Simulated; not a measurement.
# How the atoms sit in Ba₅Sn₃

Ba₅Sn₃ (space group I4/mcm, No. 140), with a = 8.881 Å and c = 16.876 Å. Cell and atoms were relaxed with PBEsol.

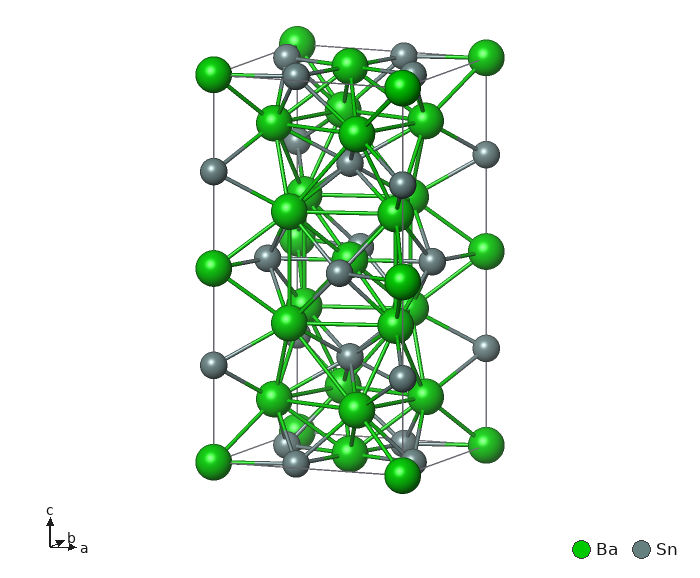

Thin lines mark the conventional cell.

Of the 20 Ba atoms in the cell, 16 have 11 Ba and five Sn neighbours, 3.55–4.86 Å away. The other 4 have eight Ba and four Sn neighbours, four at 3.57 Å and eight at 4.07 Å. Of the 12 Sn atoms in the cell, 4 have eight Ba neighbours, 3.72 Å away. The other 8 have eight Ba and one Sn neighbours, one at 2.89 Å and eight at 3.55–3.61 Å, at the corners of a distorted tricapped trigonal prism.

The conventional cell holds 4 formula units in 1331.1 Å³, which makes a density of 5.20 g/cm³. Whether Ba₅Sn₃ takes this structure at room conditions isn't tested here.

Run time: 4.2 min on 4 threads of Arm Neoverse V1, shared host (cell relaxation, PBEsol, Ba5Sn3, 16 atoms, k-mesh 6×6×6, cutoff 420 eV).
